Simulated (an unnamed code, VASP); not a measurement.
# Cross-check of CrB between VASP and the unnamed code

Aim: how closely do two programs agree when they are given the same cell, functional and k mesh?

Method: plane waves, with VASP 6.6.1 beside it; single point at PBEsol, in the unnamed code.

## Step 1: Set-up

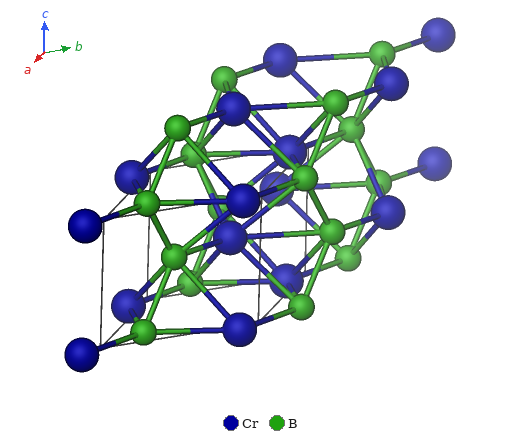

The cell as given, slightly off an axis (chromium blue, boron green). 2×2×2 cells are drawn.

Structure file:

```cif
data_structure
_symmetry_space_group_name_H-M 'P 1'
_symmetry_Int_Tables_number 1
_cell_length_a 4.2001
_cell_length_b 4.2001
_cell_length_c 2.9320
_cell_angle_alpha 90.000
_cell_angle_beta 90.000
_cell_angle_gamma 138.604
_cell_volume 34.20
loop_
_atom_site_label
_atom_site_type_symbol
_atom_site_fract_x
_atom_site_fract_y
_atom_site_fract_z
_atom_site_occupancy
Cr1 Cr 0.84442 0.12660 0.24305 1
Cr2 Cr 0.15817 0.85253 0.75025 1
B3 B 0.55694 0.43276 0.25014 1
B4 B 0.44106 0.58122 0.76217 1
```

## Step 2: VASP: single point, PBEsol

A single point gives forces, pressure and levels at one fixed geometry, so differences don't come from the geometry; what else differs is listed under the comparison.

Lines of VASP's logs that name or quote its potential files are left out.

Contents of INCAR:

```
SYSTEM = CrB
PREC = Accurate
ENCUT = 420
EDIFF = 1E-06
NELM = 100
ISMEAR = -1
SIGMA = 0.05
LREAL = .FALSE.
ALGO = Normal
GGA = PS
NBANDS = 21
ISPIN = 2
MAGMOM = 3 3 0 0
LASPH = .TRUE.
LMAXMIX = 4
LORBIT = 11
LWAVE = .FALSE.
LCHARG = .FALSE.
KPAR = 4
ISIF = 2
```

Contents of POSCAR:

```
CrB
1.0
    1.4845000000     -3.9290000000      0.0000000000
    1.4845000000      3.9290000000      0.0000000000
    0.0000000000      0.0000000000      2.9320000000
Cr B
2 2
Direct
    0.8444230000      0.1266050000      0.2430480000
    0.1581710000      0.8525320000      0.7502470000
    0.5569360000      0.4327550000      0.2501400000
    0.4410650000      0.5812210000      0.7621670000
```

Contents of KPOINTS:

```
Automatic mesh
0
Gamma
8 8 8
0 0 0
```

PAW data sets: Cr and B (PBE family, release 64).

The run is started by

```
> mpirun -np 4 vasp_std
```

Numbers of over 12 decimals in the logs are rounded to 6 here.

The program printed:

```text
[banner, memory and clock lines left out]
running    4 mpi-ranks, on    1 nodes
 distrk:  each k-point on    1 cores,    4 groups
 distr:  one band on    1 cores,    1 groups

 POSCAR found type information on POSCAR CrB
 POSCAR found :  2 types and       4 ions
|                                                                             |
|               ----> ADVICE to this user running VASP <----                  |
|                                                                             |
|     You enforced a specific xc type in the INCAR file but a different       |
|     [... a line on the potential file left out ...]
|     I HOPE YOU KNOW WHAT YOU ARE DOING!                                     |
|                                                                             |

 LDA part: xc-table for (Slater+PW92), standard interpolation
 POSCAR, INCAR and KPOINTS ok, starting setup
 FFT: planning ... GRIDC
 FFT: planning ... GRID_SOFT
 FFT: planning ... GRID
 WAVECAR not read
 entering main loop
       N       E                     dE             d eps       ncg     rms          rms(c)
DAV:   1     0.714593961926E+02    0.71459E+02   -0.61116E+03 22384   0.807E+02
DAV:   2    -0.373054582519E+02   -0.10876E+03   -0.98184E+02 21975   0.195E+02
DAV:   3    -0.434255803975E+02   -0.61201E+01   -0.58274E+01 25910   0.546E+01
DAV:   4    -0.435544571652E+02   -0.12888E+00   -0.12824E+00 26322   0.782E+00
DAV:   5    -0.435563774400E+02   -0.19203E-02   -0.19197E-02 27206   0.884E-01    0.333E+01
DAV:   6    -0.385186421941E+02    0.50377E+01   -0.23829E+01 30904   0.883E+01    0.114E+01
DAV:   7    -0.387549351295E+02   -0.23629E+00   -0.14572E+01 29596   0.687E+01    0.162E+01
DAV:   8    -0.367334023494E+02    0.20215E+01   -0.79326E+00 31511   0.323E+01    0.469E+00
DAV:   9    -0.366032860960E+02    0.13012E+00   -0.15562E-01 31713   0.627E+00    0.195E+00
DAV:  10    -0.365808670912E+02    0.22419E-01   -0.25872E-02 34362   0.228E+00    0.113E+00
DAV:  11    -0.365776998060E+02    0.31673E-02   -0.51449E-03 33556   0.836E-01    0.235E-01
DAV:  12    -0.365778042150E+02   -0.10441E-03   -0.80678E-04 31774   0.211E-01    0.922E-02
DAV:  13    -0.365778246124E+02   -0.20397E-04   -0.68568E-05 30650   0.968E-02    0.197E-02
DAV:  14    -0.365778280113E+02   -0.33989E-05   -0.10027E-05 28182   0.256E-02    0.145E-02
DAV:  15    -0.365778292843E+02   -0.12729E-05   -0.20613E-06 15527   0.190E-02    0.548E-03
DAV:  16    -0.365778287476E+02    0.53663E-06   -0.85750E-07 12626   0.923E-03
   1 F= -.36577829E+02 E0= -.36565954E+02  d E =-.237496E-01  mag=     0.0002
```

From OUTCAR (step 2):

```text
ion  position               nearest neighbor table
   1  0.844  0.127  0.243-   4 2.07   4 2.15   3 2.16   4 2.18   3 2.20   4 2.25   3 2.33   2 2.60
                             2 2.62   2 2.66   2 2.69   2 2.72   2 2.75
   2  0.158  0.853  0.750-   4 2.18   3 2.18   3 2.18   3 2.23   3 2.23   4 2.29   4 2.31   1 2.60
                             1 2.62   1 2.66   1 2.69   1 2.72   1 2.75
   3  0.557  0.433  0.250-   4 1.77   4 1.83   1 2.16   2 2.18   2 2.18   1 2.20   2 2.23   2 2.23
                             1 2.33
   4  0.441  0.581  0.762-   3 1.77   3 1.83   1 2.07   1 2.15   1 2.18   2 2.18   1 2.25   2 2.29
                             2 2.31

  LATTYP: Found a base centered orthorhombic cell.
 ALAT       =     2.9690000000
 B/A-ratio  =     2.6466823846
 C/A-ratio  =     0.9875378915

 Subroutine GETGRP returns: Found  1 space group operations
 (whereof  1 operations were pure point group operations)

The static configuration has the point symmetry C_1 .

 Found    260 irreducible k-points:

   k-points           NKPTS =    260   k-points in BZ     NKDIM =    260   number of bands    NBANDS=     21

   dimension x,y,z NGX =    28 NGY =   28 NGZ =   20
   dimension x,y,z NGXF=    56 NGYF=   56 NGZF=   40

   ENCUT  =  420.0 eV  30.87 Ry    5.56 a.u.   7.02  7.02  4.90*2*pi/ulx,y,z

   NELECT =      18.0000    total number of electrons

 k-points in reciprocal lattice and weights: Automatic mesh
   0.00000000  0.00000000  0.00000000       0.002
   0.12500000 -0.00000000  0.00000000       0.004
  -0.00000000  0.12500000  0.00000000       0.004
   0.25000000 -0.00000000  0.00000000       0.004
  -0.00000000  0.25000000  0.00000000       0.004
   0.37500000  0.00000000  0.00000000       0.004
   0.00000000  0.37500000  0.00000000       0.004
   0.50000000 -0.00000000  0.00000000       0.002
  -0.00000000  0.50000000  0.00000000       0.002
[...]
-0.37500000  0.37500000  0.50000000       0.004
   0.50000000  0.50000000  0.50000000       0.002

 average (electrostatic) potential at core
       1 -40.7545       2 -40.6965       3 -24.3804       4 -24.3963

 E-fermi :   8.2691

 spin component 1
 k-point     1 :       0.0000    0.0000    0.0000
  band No.  band energies     occupation
    ...
      6       5.3127      1.00000
      7       6.5228      1.00000
      8       7.4880      1.00000
      9       7.7741      0.99995
     10       8.2542      0.57424
     11       8.6411      0.00059
     12       8.8754      0.00001
     13       9.3708      0.00000
     14      12.1074      0.00000
     15      13.0029      0.00000
    ...

 k-point     2 :       0.1250   -0.0000    0.0000
  band No.  band energies     occupation
    ...
      6       5.5214      1.00000
      7       6.9952      1.00000
      8       7.1018      1.00000
      9       7.3689      1.00000
     10       7.7113      0.99999
     11       8.6832      0.00025
     12       9.3590      0.00000
     13       9.9991      0.00000
     14      11.7921      0.00000
     15      12.4913      0.00000
    ...

 k-point     3 :      -0.0000    0.1250    0.0000
  band No.  band energies     occupation
    ...
      6       5.5306      1.00000
      7       6.8882      1.00000
      8       7.1117      1.00000
      9       7.5119      1.00000
     10       7.6598      0.99999
     11       8.7015      0.00018
     12       9.4736      0.00000
     13       9.9627      0.00000
     14      11.7683      0.00000
     15      12.4805      0.00000
    ...

 k-point     4 :       0.2500   -0.0000    0.0000
  band No.  band energies     occupation
    ...
      6       5.6746      1.00000
      7       6.7000      1.00000
      8       7.1698      1.00000
      9       7.3245      1.00000
     10       7.8022      0.99991
     11       8.2895      0.39966
     12       9.5073      0.00000
     13      10.6400      0.00000
     14      11.1988      0.00000
     15      12.0666      0.00000
    ...

 k-point     5 :      -0.0000    0.2500    0.0000
  band No.  band energies     occupation
    ...
      6       5.5263      1.00000
      7       6.6464      1.00000
      8       7.1245      1.00000
      9       7.3562      1.00000
     10       8.0341      0.99099
     11       8.3214      0.26003
     12       9.6027      0.00000
     13      10.5509      0.00000
     14      11.2279      0.00000
     15      12.1479      0.00000
    ...

 k-point     6 :       0.3750    0.0000    0.0000
  band No.  band energies     occupation
    ...
      6       5.6694      1.00000
      7       6.4231      1.00000
      8       6.8579      1.00000
      9       7.7201      0.99998
     10       7.8579      0.99973
     11       8.6502      0.00049
     12       9.2742      0.00000
     13       9.7163      0.00000
     14      11.7608      0.00000
     15      11.9610      0.00000
    ...

  Total       -3.2954029     -2.3083732     -2.6802045      0.2879579      0.0119823      0.1543393
  in kB     -154.3700031   -108.1335397   -125.5516193     13.4891129      0.5612981      7.2298767
  external PRESSURE =    -129.3517207 kB  Pullay stress =       0.0000000 kB

  energy-cutoff  :      420.00
  volume of cell :       34.20
      direct lattice vectors                 reciprocal lattice vectors
     1.484500000 -3.929000000  0.000000000     0.336813742 -0.127258844  0.000000000
     1.484500000  3.929000000  0.000000000     0.336813742  0.127258844  0.000000000
     0.000000000  0.000000000  2.932000000     0.000000000  0.000000000  0.341064120

 POSITION                                       TOTAL-FORCE (eV/Angst)
 -----------------------------------------------------------------------------------
      1.44149     -2.82031      0.71262         0.836165      0.431538      0.562649
      1.50039      2.72814      2.19972        -0.202469      1.206149      0.021026
      1.46920     -0.48791      0.73341         0.044784     -0.604049      0.195928
      1.51758      0.55067      2.23467        -0.678480     -1.033637     -0.779604
 -----------------------------------------------------------------------------------
    total drift:                               -0.000052      0.000257      0.000011

  FREE ENERGIE OF THE ION-ELECTRON SYSTEM (eV)
  ---------------------------------------------------
  free  energy   TOTEN  =       -36.5778287476 eV

  energy  without entropy=      -36.5540791366  energy(sigma->0) =      -36.56595394

 total charge
# of ion       s       p       d       tot
------------------------------------------
    1        0.484   0.820   4.607   5.910
    2        0.467   0.777   4.553   5.797
    3        0.690   1.245   0.000   1.936
    4        0.699   1.259   0.000   1.958
--------------------------------------------------
tot          2.341   4.100   9.160  15.601

 magnetization (x)
# of ion       s       p       d       tot
------------------------------------------
    1       -0.000  -0.000  -0.000  -0.000
    2        0.000   0.000   0.001   0.001
    3       -0.000  -0.000   0.000  -0.000
    4       -0.000  -0.000   0.000  -0.000
--------------------------------------------------
tot         -0.000  -0.000   0.000   0.000

[... 6 further parts left out ...]
```

The run ends at a pressure of -12.94 GPa, with forces up to 1.5 eV/Å.

[end of part 1 of 2]

[Lines on the potential files, build, host, timing and source positions are cut from VASP's logs without a mark.]

[Logs are printed without paths, hosts, clocks, repeated set-up lines and the standing remarks that a program may print on its own settings, such as how far it seeks lower states.]

[Hosts, paths, dates, database ids (printed as entryN), source tags and the programs' standing remarks are cut or masked in the printed files.]
